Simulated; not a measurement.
# Cl_S in ZnS (F-43m), charge −1

One charge state (−1) of a substitutional impurity in ZnS (F-43m), run in a cell of 54 host atoms with 1 S taken out and 1 Cl put in.

Method: plane-wave PAW DFT, r2SCAN; relaxation and single points of a defect supercell at fixed charge in a uniform background.

## (1) The structure

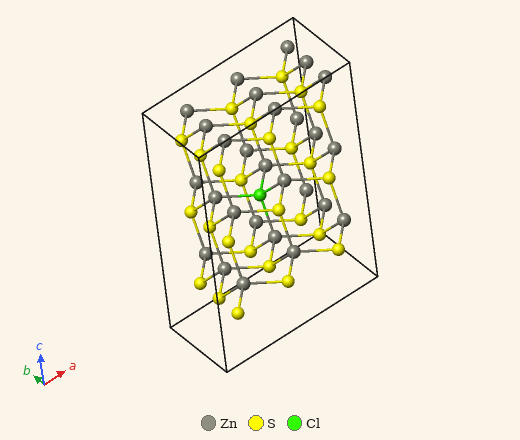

The starting structure, seen slightly off an axis (zinc grey, sulfur yellow, chlorine green).

The cell holds 54 atoms: 27 Zn, 26 S and 1 Cl. Its edges and angles: a = 11.435 Å, b = 11.435 Å, c = 11.435 Å, α = 60.0°, β = 60.0°, γ = 60.0°. It derives from ZnS (space group F-43m). Nearest the centre at fractional (0.250, 0.583, 0.583): Cl10 at 0.00 Å, Zn35 at 2.33 Å, Zn17 at 2.33 Å, Zn29 at 2.33 Å, Zn33 at 2.33 Å, S16 at 3.81 Å, S12 at 3.81 Å, S52 at 3.81 Å. The cell carries charge −1.

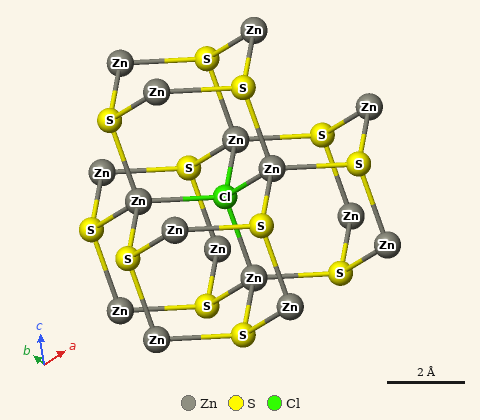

The atoms within 5 Å of the centre.

Structure file:

```xyz
54
Lattice="0.0000 8.0855 8.0855 8.0855 0.0000 8.0855 8.0855 8.0855 0.0000" Properties=species:S:1:pos:R:3 pbc="T T T"
Zn    0.0000    0.0000    0.0000
S     4.0427    4.0427    4.0427
Zn    2.6952    2.6952    0.0000
S     6.7379    6.7379    4.0427
Zn    5.3903    5.3903    0.0000
S     9.4331    9.4331    4.0427
Zn    2.6952    0.0000    2.6952
S     6.7379    4.0427    6.7379
Zn    5.3903    2.6952    2.6952
Cl    9.4331    6.7379    6.7379
Zn    8.0855    5.3903    2.6952
S    12.1282    9.4331    6.7379
Zn    5.3903    0.0000    5.3903
S     9.4331    4.0427    9.4331
Zn    8.0855    2.6952    5.3903
S    12.1282    6.7379    9.4331
Zn   10.7806    5.3903    5.3903
S    14.8234    9.4331    9.4331
Zn    0.0000    2.6952    2.6952
S     4.0427    6.7379    6.7379
Zn    2.6952    5.3903    2.6952
S     6.7379    9.4331    6.7379
Zn    5.3903    8.0855    2.6952
S     9.4331   12.1282    6.7379
Zn    2.6952    2.6952    5.3903
S     6.7379    6.7379    9.4331
Zn    5.3903    5.3903    5.3903
S     9.4331    9.4331    9.4331
Zn    8.0855    8.0855    5.3903
S    12.1282   12.1282    9.4331
Zn    5.3903    2.6952    8.0855
S     9.4331    6.7379   12.1282
Zn    8.0855    5.3903    8.0855
S    12.1282    9.4331   12.1282
Zn   10.7806    8.0855    8.0855
S    14.8234   12.1282   12.1282
Zn    0.0000    5.3903    5.3903
S     4.0427    9.4331    9.4331
Zn    2.6952    8.0855    5.3903
S     6.7379   12.1282    9.4331
Zn    5.3903   10.7806    5.3903
S     9.4331   14.8234    9.4331
Zn    2.6952    5.3903    8.0855
S     6.7379    9.4331   12.1282
Zn    5.3903    8.0855    8.0855
S     9.4331   12.1282   12.1282
Zn    8.0855   10.7806    8.0855
S    12.1282   14.8234   12.1282
Zn    5.3903    5.3903   10.7806
S     9.4331    9.4331   14.8234
Zn    8.0855    8.0855   10.7806
S    12.1282   12.1282   14.8234
Zn   10.7806   10.7806   10.7806
S    14.8234   14.8234   14.8234
```

The host's dielectric constants go in as inputs: 6.09 for the electrons alone, 9.21 with the ions, computed on the host (DFPT, PBEsol, on the r2SCAN cell), and a cell off the functional's own equilibrium shifts the ionic part.

The cell's shortest repeat is 11.4 Å.

The run is spin-polarised, with the moment locked to 2 μB.

## (2) Relaxation, r2SCAN

Each atom starts 0.05 Å or so off its site in a random direction: a symmetric start keeps its symmetry, and would miss off-centre moves and Jahn–Teller distortions. Forces are taken at one point at (¼, ¼, ¼). The cell holds 1 electron more than the neutral one, with a uniform background that keeps it neutral on the whole. The moment is locked at 2 μB to get this spin state; other moments, where tried, are runs of their own.

File qm1_M2.relax/input.yaml:

```yaml
crystal:
  lattice:
    - [0.0, 2.69516123, 2.69516123]
    - [2.69516123, 0.0, 2.69516123]
    - [2.69516123, 2.69516123, 0.0]
  atoms:
    - { symbol: Zn, position: [0.0, 0.0, 0.0] }
    - { symbol: S, position: [0.75, 0.75, 0.75] }
  supercell: [3, 3, 3]
  defects: [{ substitution: { at: 9, symbol: Cl } }]
total_charge: -1
basis:
  ecutwfc: 500
  xc_grid: 2
hamiltonian:
  xc: r2scan
  pseudopotentials: { kind: paw, paw: { folder: soft_1 } }
kpoints:
  mp_grid: { grid: [1, 1, 1], shift: [0.25, 0.25, 0.25] }
magnetization:
  spin_polarized: true
  initial_magnetization: 2
  spin_locking: { lock_magnetization: hard }
scf:
  occupations: { method: fixed }
  max_iter: 100
output:
  forces: true
  charged_corrections: { epsilon: 6.09, static_epsilon: 9.21 }
relax:
  f_tol: 0.02
  max_steps: 80
  random_displacement: { amplitude: 0.05, seed: 7729 }
checkpoint:
  write: "../qm1_M2.relax.run"
  compress: false
  write_wavefunctions: true
  write_every: 100000
```

The run is started by

```console
$ dft run input.yaml --threads 4 --pin off --max-ram 15073MiB --backend cpu --events-out ev --progress --plain --runs-dir out
```

Numbers of over 12 decimals in the logs are rounded to 6 here.

What it wrote:

```text
[... repeated set-up lines and file paths are left out, and long positions are rounded to six places ...]
Warning: This run holds its total moment fixed (magnetization.spin_locking.lock_magnetization: hard) and mixes its density by anderson or broyden (scf.mixing.algorithm, typed or taken by auto). [...]
Engine: dft, aarch64-unknown-linux-gnu
Pseudopotentials: kind: paw
Pseudopotential: Zn, paw, valence charge 12, recommended cutoff 500 eV (meta_gga), soft_1/Zn.paw
Pseudopotential: S, paw, valence charge 6, recommended cutoff 500 eV (meta_gga), soft_1/S.paw
Pseudopotential: Cl, paw, valence charge 7, recommended cutoff 500 eV (meta_gga), soft_1/Cl.paw
Functional definition: r2SCAN
  parameter k0 = 0.174
  parameter k1 = 0.065
  parameter a1 = 4.9479
  exchange = r2scan_x(k0 = k0, k1 = k1, a1 = a1)
  correlation = r2scan_c
Crystal: 54 atoms, lattice volume = 1057.178 Å³
Basis set: ecut = 500 eV, 26813 PW (Γ), exchange–correlation on 180×180×180 points (8 copies of the dense FFT grid, shifted against one another)
Bands: 299, of which v1, the nominal top of the filled ones, is band 244 counted from 1 (243 counted from 0)
Symmetry: 1 space group operations
k-points: 1
Non-local potential: Zn, projectors of the file, l = 0: 2, l = 1: 2, l = 2: 3, l = 3: 1
Non-local potential: S, projectors of the file, l = 0: 2, l = 1: 2, l = 2: 1
Non-local potential: Cl, projectors of the file, l = 0: 2, l = 1: 2, l = 2: 1
PAW form: soft (Blöchl's): semilocal exchange-correlation on the pseudo side does not see the compensation charge
PAW frozen core: Zn, regenerated for the run's functional (the file was generated under x = pbe(κ = 0.804, μ = 0.219515), c = pbe(β = 0.066725))
PAW frozen core: S, regenerated for the run's functional (the file was generated under x = pbe(κ = 0.804, μ = 0.219515), c = pbe(β = 0.066725))
PAW frozen core: Cl, regenerated for the run's functional (the file was generated under x = pbe(κ = 0.804, μ = 0.219515), c = pbe(β = 0.066725))
PAW one-centre angular grid: Zn, 590 points (default); XC on 160 Gauss nodes
PAW one-centre angular grid: S, 302 points (default); XC on 160 Gauss nodes
PAW one-centre angular grid: Cl, 302 points (default); XC on 160 Gauss nodes
Initial density: superposition of atomic densities (chi_scale 0.1, normalization cell, long waves kept (reshape's long-wave potential 0.22 eV rms))
Starting moments: Σ|m| = 2 μB on 54 of 54 sites
Initial wavefunctions: pseudopotential atomic-orbital guess
Functional: x = r2scan, c = r2scan; τ floored in thin density (d = 2e-4 eV/Å³)
SCF iter   1: F=—  HF=-114470.279550 eV  |F-HF|=—  |Δ(HF+E_count)|=         —  Δρ=2.65e-2 (↑2.26e-2 ↓2.65e-2)  dr2=2.57e1  dr2_τ=1.37e-1  dr2_m=6.56e-2  M=2.000 μB ∫|m|=2.000 μB  β_m=1.20  ethr=3.10e-3  ⟨swp⟩=5.0  Hψ=2216  notcnv=0  defer=88
preconditioner: auto → Resta (q_TF=auto, 2.398 Å⁻¹)  ε∞=5.5  [insulator: Δε(μ)=0.169 eV  Ē_g=11.911 eV  n_scr=258 (ndim 8)  ℏωp=25.2 eV  f_vac=0.000  ε∞_Penn≈5.5]
spin=Collinear: Resta preconditioning applied to the charge; magnetization (m = ρ↑ − ρ↓) channel mixes plain (no charge-response kernel on spin).
SCF iter   2: F=—  HF=-114467.757887 eV  |F-HF|=—  |Δ(HF+E_count)|=    2.52e0  Δρ=1.49e-2 (↑1.49e-2 ↓1.48e-2)  dr2=1.13e1  dr2_τ=1.31e-2  dr2_m=1.52e-3  M=2.000 μB ∫|m|=2.058 μB  β_m=1.20  ethr=3.10e-3  ⟨swp⟩=2.5  Hψ=1156  notcnv=0  defer=97  κ⁻¹=1.0e0(r=1)
SCF iter   3: F=—  HF=-114466.408158 eV  |F-HF|=—  |Δ(HF+E_count)|=    1.35e0  Δρ=5.31e-3 (↑5.31e-3 ↓5.12e-3)  dr2=1.19e0  dr2_τ=3.92e-3  dr2_m=9.94e-3  M=2.000 μB ∫|m|=2.129 μB  β_m=1.20  ethr=2.32e-3  ⟨swp⟩=3.5  Hψ=1349  notcnv=0  defer=104  κ⁻¹=4.3e-2(r=2)
SCF iter   4: F=—  HF=-114466.365593 eV  |F-HF|=—  |Δ(HF+E_count)|=   4.26e-2  Δρ=3.13e-3 (↑3.04e-3 ↓3.13e-3)  dr2=3.65e-1  dr2_τ=1.52e-3  dr2_m=2.27e-3  M=2.000 μB ∫|m|=2.131 μB  β_m=1.20  ethr=2.43e-4  ⟨swp⟩=3.5  Hψ=1060  notcnv=0  defer=106  κ⁻¹=1.1e-2(r=3)
SCF iter   5: F=—  HF=-114466.390139 eV  |F-HF|=—  |Δ(HF+E_count)|=   2.45e-2  Δρ=1.55e-3 (↑1.53e-3 ↓1.55e-3)  dr2=9.66e-2  dr2_τ=4.33e-4  dr2_m=1.39e-3  M=2.000 μB ∫|m|=2.127 μB  β_m=1.20  ethr=7.48e-5  ⟨swp⟩=2.5  Hψ=1076  notcnv=0  defer=106  κ⁻¹=5.5e-3(r=4)
SCF iter   6: F=—  HF=-114466.406603 eV  |F-HF|=—  |Δ(HF+E_count)|=   1.65e-2  Δρ=6.51e-4 (↑6.06e-4 ↓6.51e-4)  dr2=1.07e-2  dr2_τ=6.28e-5  dr2_m=2.28e-4  M=2.000 μB ∫|m|=2.133 μB  β_m=1.20  ethr=1.98e-5  ⟨swp⟩=3.5  Hψ=999  notcnv=0  defer=106  κ⁻¹=6.5e-4(r=5)
SCF iter   7: F=—  HF=-114466.407875 eV  |F-HF|=—  |Δ(HF+E_count)|=   1.27e-3  Δρ=4.64e-4 (↑4.64e-4 ↓4.50e-4)  dr2=5.93e-3  dr2_τ=2.90e-5  dr2_m=2.54e-5  M=2.000 μB ∫|m|=2.133 μB  β_m=1.20  ethr=2.20e-6  ⟨swp⟩=2.0  Hψ=749  notcnv=0  defer=106  κ⁻¹=8.5e-5(r=6)
SCF iter   8: F=—  HF=-114466.409561 eV  |F-HF|=—  |Δ(HF+E_count)|=   1.69e-3  Δρ=1.20e-4 (↑1.20e-4 ↓1.16e-4)  dr2=4.63e-4  dr2_τ=3.35e-6  dr2_m=1.46e-5  M=2.000 μB ∫|m|=2.133 μB  β_m=1.20  ethr=1.22e-6  ⟨swp⟩=2.0  Hψ=1090  notcnv=0  defer=106  κ⁻¹=1.9e-5(r=7)
SCF iter   9: F=—  HF=-114466.409981 eV  |F-HF|=—  |Δ(HF+E_count)|=   4.20e-4  Δρ=8.47e-5 (↑8.47e-5 ↓8.38e-5)  dr2=1.90e-4  dr2_τ=7.66e-7  dr2_m=1.17e-6  M=2.000 μB ∫|m|=2.132 μB  β_m=1.20  ethr=9.49e-8  ⟨swp⟩=2.0  Hψ=990  notcnv=0  defer=106  κ⁻¹=3.9e-6(r=8)
SCF iter  10: F=—  HF=-114466.410094 eV  |F-HF|=—  |Δ(HF+E_count)|=   1.13e-4  Δρ=4.91e-5 (↑4.91e-5 ↓4.83e-5)  dr2=6.97e-5  dr2_τ=2.81e-7  dr2_m=1.13e-6  M=2.000 μB ∫|m|=2.131 μB  β_m=1.20  ethr=3.90e-8  ⟨swp⟩=2.0  Hψ=961  notcnv=0  defer=106  κ⁻¹=2.1e-6(r=8)
SCF iter  11: F=—  HF=-114466.410104 eV  |F-HF|=—  |Δ(HF+E_count)|=   9.75e-6  Δρ=1.54e-5 (↑1.54e-5 ↓1.43e-5)  dr2=8.31e-6  dr2_τ=4.74e-8  dr2_m=1.42e-7  M=2.000 μB ∫|m|=2.131 μB  β_m=1.20  ethr=2.05e-9  ⟨swp⟩=3.0  Hψ=2377  notcnv=0  κ⁻¹=5.3e-6(r=8)
SCF iter  12: F=-114466.410100 eV  HF=-114466.410099 eV  |F-HF|=1.18e-6  |Δ(HF+E_count)|=   5.42e-6  Δρ=9.85e-6 (↑9.85e-6 ↓9.75e-6)  dr2=3.47e-6  dr2_τ=1.66e-8  dr2_m=1.39e-8  M=2.000 μB ∫|m|=2.131 μB  ethr=1.70e-9  ⟨swp⟩=3.5  Hψ=1583  notcnv=0
SCF 1 converged in 12 iterations: F = -114466.410100 eV  dr2 = 3.47e-6
  greatest PAW one-centre occupation: 0.985 electrons in one spin orbital (limit 2), on the Zn atom at site 16 (counted from 0), in its partial waves of l = 2
relax step   1: F+E_penalty+E_count = -114466.41009981 eV  Δ(F+E_penalty+E_count) = +0.000e0 eV  max|allowed force component| = 1.251e0 eV/Å  Δτ_max = 0.0000 Å  (12 SCF iters, dr2 threshold 1.00e-5 eV, accepted)
[... the SCF cycles and remarks between the steps are left out from here to the last step ...]
[...]
SCF iter   5: F=—  HF=-114467.354037 eV  |F-HF|=—  |Δ(HF+E_count)|=   6.53e-4  Δρ=1.20e-5 (↑1.15e-5 ↓1.20e-5)  dr2=6.51e-6  dr2_τ=1.36e-8  dr2_m=3.48e-8  M=2.000 μB ∫|m|=2.129 μB  β_m=1.20  ethr=2.73e-9  ⟨swp⟩=2.0  Hψ=581  notcnv=0  defer=99  κ⁻¹=1.3e-3(r=4)
SCF iter   6: F=—  HF=-114467.354038 eV  |F-HF|=—  |Δ(HF+E_count)|=   1.39e-6  Δρ=3.81e-6 (↑3.43e-6 ↓3.81e-6)  dr2=7.75e-7  dr2_τ=2.74e-9  dr2_m=2.00e-8  M=2.000 μB ∫|m|=2.129 μB  β_m=1.20  ethr=1.33e-9  ⟨swp⟩=2.0  Hψ=987  notcnv=0  defer=99  κ⁻¹=1.5e-4(r=5)
SCF iter   7: F=—  HF=-114467.354038 eV  |F-HF|=—  |Δ(HF+E_count)|=   1.02e-7  Δρ=2.51e-6 (↑2.51e-6 ↓2.49e-6)  dr2=2.93e-7  dr2_τ=6.25e-10  dr2_m=6.02e-10  M=2.000 μB ∫|m|=2.129 μB  β_m=1.20  ethr=1.59e-10  ⟨swp⟩=2.0  Hψ=974  notcnv=0  defer=99  κ⁻¹=5.8e-5(r=6)
SCF iter   8: F=—  HF=-114467.354038 eV  |F-HF|=—  |Δ(HF+E_count)|=   3.76e-8  Δρ=1.08e-6 (↑1.05e-6 ↓1.08e-6)  dr2=3.63e-8  dr2_τ=2.14e-10  dr2_m=1.07e-9  M=2.000 μB ∫|m|=2.129 μB  β_m=1.20  ethr=2.05e-11  ⟨swp⟩=3.0  Hψ=2138  notcnv=0  κ⁻¹=1.6e-5(r=7)
SCF iter   9: F=-114467.354038 eV  HF=-114467.354038 eV  |F-HF|=4.42e-9  |Δ(HF+E_count)|=   2.02e-8  Δρ=5.73e-7 (↑5.69e-7 ↓5.73e-7)  dr2=1.24e-8  dr2_τ=4.49e-11  dr2_m=6.78e-11  M=2.000 μB ∫|m|=2.129 μB  ethr=7.45e-12  ⟨swp⟩=3.5  Hψ=1663  notcnv=0
SCF 6 converged in 9 iterations: F = -114467.354038 eV  dr2 = 1.24e-8
relax step   6: F+E_penalty+E_count = -114467.35403844 eV  Δ(F+E_penalty+E_count) = -4.661e-4 eV  max|allowed force component| = 1.211e-2 eV/Å  Δτ_max = 0.0088 Å  (9 SCF iters, accepted)
NSCF: frozen V_eff on 1 k-points
the search or the solves at the SCF's close may have found levels that the self-consistency loop had missed (the run counts none). By its estimate they hold under 1e-12 electrons; where the run keeps them, the occupations were computed again with them
the band table was solved once a step of the walk had ended and its energy, with any forces and stress, was formed, with the checks that follow a solve (2614 applications of the Hamiltonian). They found nothing against the state; [...]
iter 1 solved again at ethr=2.54e-12 eV; its pass at ethr=3.10e-3 eV (dr2=1.24e-8 eV) is discarded
SCF iter   1: F=—  HF=-114467.354038 eV  |F-HF|=—  |Δ(HF+E_count)|=         —  Δρ=5.73e-7 (↑5.68e-7 ↓5.73e-7)  dr2=1.24e-8  dr2_τ=4.47e-11  dr2_m=6.87e-11  M=2.000 μB ∫|m|=2.129 μB  β_m=1.20  ethr=2.54e-12  ⟨swp⟩=2.0  Hψ=2146  notcnv=0
SCF iter   2: F=-114467.354038 eV  HF=-114467.354038 eV  |F-HF|=3.33e-9  |Δ(HF+E_count)|=   2.42e-9  Δρ=4.43e-7 (↑4.43e-7 ↓4.39e-7)  dr2=7.80e-9  dr2_τ=2.42e-11  dr2_m=5.03e-12  M=2.000 μB ∫|m|=2.129 μB  ethr=2.54e-12  ⟨swp⟩=2.0  Hψ=1094  notcnv=0
SCF 7 converged in 2 iterations: F = -114467.354038 eV  dr2 = 7.80e-9
NSCF: frozen V_eff on 1 k-points
the band table was solved once a step of the walk had ended and its energy, with any forces and stress, was formed, with the checks that follow a solve (1810 applications of the Hamiltonian). They found nothing against the state; [...]
SCF converged after 2 iterations
Stability not checked: this state was not tested for a lower state beside it, because the mixer in use, unlike msr1, does not test its closes by its own steps (another_mixer; see scf.mixing.algorithm and scf.lower_state_search)
Magnetization: 2.0000 μB (245.0000 up, 243.0000 down)
Absolute magnetization: 2.1570 μB (∫|ρ↑−ρ↓|, with the PAW one-centre terms)
Spin contamination: 0.0022 ħ² per cell (⟨S²⟩ above its minimum at these occupations)
Per-site moments (μB) at R_I (Å): [(0.010216, 0.960191), (0.016650, 0.959195), (0.00510518, 0.956576), [... 51 left out ...]
Free energy (F): -114467.354038 eV
Harris-Foulkes:  -114467.354038 eV  (|F-HF|=3.33e-9)
Internal energy: -114467.354038 eV  (E = F + TS)
E sigma→0 (E₀):  -114467.354038 eV
Fermi energy:    8.945095 (↑ 9.196536, ↓ 5.512983) eV
--- Per-component energies (eV) ---
  E_band       = -37.452077
  E_kinetic    = 6874.206858
  E_local      = -61393.567878  (includes V_loc(G=0)·N_el)
  E_nonlocal   = 23245.023773
  E_hartree    = 23473.033225
  E_xc         = -4187.783309
  E_vxc        = -3848.142795  (∫ρ·V_xc dr)
  E_paw        = -68452.779959  (= ΣΔE_a)
  E_vpaw       = -12048.487293  (= ΣTr[D̂ρ^β])
  E_aug_tail   = 0.001901  (compensation charges beyond the density's cutoff)
  E_vtau       = 187.446952  (kinetic-family band-sum trace: ∫τ·v_τ [+ j·A + Jᵃ·Aᵃ] dr)
  E_ewald      = -34017.567653
  E_core_change = -7.920997  (= ΣΔE_core)
  E_smearing   = -0.000000  (= −TS)
  E_closure    = -0.000000  (closes the sum)
  E_deformation_potential = -11.904379  (in the stress; not in F)
  Σ components = -114467.354038   (vs F -114467.354038, Δ=0.00e0)
--- Forces (eV/Å), atoms counted from 1 ---
  atom   1  Zn     0.00283035     0.00037260     0.00072936
  atom   2  S     -0.00231848     0.00051075     0.00435973
  [... 7 atoms left out ...]
  atom  10  Cl    -0.00147932    -0.00229847    -0.00875138
  [... 1 atom left out ...]
  atom  12  S     -0.00498444    -0.00617624    -0.00532776
  [... 3 atoms left out ...]
  atom  16  S     -0.00458299    -0.00259314    -0.00794343
  atom  17  Zn    -0.00164796     0.00153558     0.00254425
  [... 10 atoms left out ...]
  atom  28  S     -0.00567633    -0.00406341    -0.00562597
  atom  29  Zn     0.00072779    -0.00243862     0.00322193
  [... 3 atoms left out ...]
  atom  33  Zn     0.00047055    -0.00047484    -0.00071044
  [... 1 atom left out ...]
  atom  35  Zn     0.00355717     0.00095186     0.00317461
  [... 12 atoms left out ...]
  atom  48  S     -0.00099169     0.00367310    -0.00159130
  [... 3 atoms left out ...]
  atom  52  S     -0.00456982    -0.00105750     0.00142747
  [... 2 atoms left out ...]
  max |Σ_I F_I| component: 8.80e-4 eV/Å
--- Charged-cell corrections in eV (Makov–Payne, q = -1.000 e, ε = 9.210) ---
  F (periodic)     = -114467.354038  (uncorrected; the corrections below are reported, never added to it)
  E_corr1          = +0.221642  (monopole, q²α_M/2εL)
  F Makov-Payne    = -114467.132396  (F + E_corr1; no measured alignment; for a localised charge, not one spread in a band: unchecked)
  no potential alignment in this run, which stands beside a crystal: run the host's input off dft write-host-input, and read the two finished runs by dft place-levels (neither reads a slab, a wire or a sheet, whose cell leaves a vacuum)
--- Band table (eV) ---
  k-point 0 ↑: bands = ["-10.6776", "-8.0668", "-7.6984", "-7.5179", [... 291 left out ...] "12.8389", "12.8390", "12.9506", "12.9510"]
  k-point 0 ↓: bands = ["-10.5906", "-8.0325", "-7.6630", "-7.4820", [... 291 left out ...] "12.9087", "12.9091", "13.0119", "13.0123"]
--- Relaxed structure (6 steps of the walk, 6 accepted, 0 SCFs on fresh bases) ---
  F+E_penalty+E_count = -114467.35403844 eV   max|allowed force component| = 1.211e-2 eV/Å
  atoms:
    - { symbol: Zn, position: [0.000189, -0.000674, -0.001461] }
    - { symbol: S, position: [0.248719, 0.249831, 0.248991] }
    [... 7 atoms left out ...]
    - { symbol: Cl, position: [0.253453, 0.587146, 0.585595] }
    [... 1 atom left out ...]
    - { symbol: S, position: [0.249524, 0.583388, 0.919109] }
    [... 3 atoms left out ...]
    - { symbol: S, position: [0.249535, 0.920072, 0.582568] }
    - { symbol: Zn, position: [-0.015532, 0.672198, 0.671395] }
    [... 10 atoms left out ...]
    - { symbol: S, position: [0.586183, 0.583440, 0.582560] }
    - { symbol: Zn, position: [0.338294, 0.318215, 0.671450] }
    [... 3 atoms left out ...]
    - { symbol: Zn, position: [0.338469, 0.672320, 0.317188] }
    [... 1 atom left out ...]
    - { symbol: Zn, position: [0.342913, 0.676768, 0.675837] }
    [... 12 atoms left out ...]
    - { symbol: S, position: [0.916337, 0.582349, 0.917072] }
    [... 3 atoms left out ...]
    - { symbol: S, position: [0.916319, 0.917899, 0.581631] }
    [... 2 atoms left out ...]
```

It took 7.9 min on 4 threads of Arm Neoverse V1, shared host; peak memory 4.9 GiB.

(Continued in part 2 of 2.)

[Logs are printed without paths, hosts, clocks, repeated set-up lines and the standing remarks that a program may print on its own settings, such as how far it seeks lower states.]

[Hosts, paths, dates, database ids (printed as entryN), source tags and the programs' standing remarks are cut or masked in the printed files.]

[A defect's name tells the site on which it was built; relaxed atoms can leave that site.]

[For some hosts the program warned that the k-mesh of the response run may be too coarse for force constants and the static dielectric constant; such warnings are not shown here.]
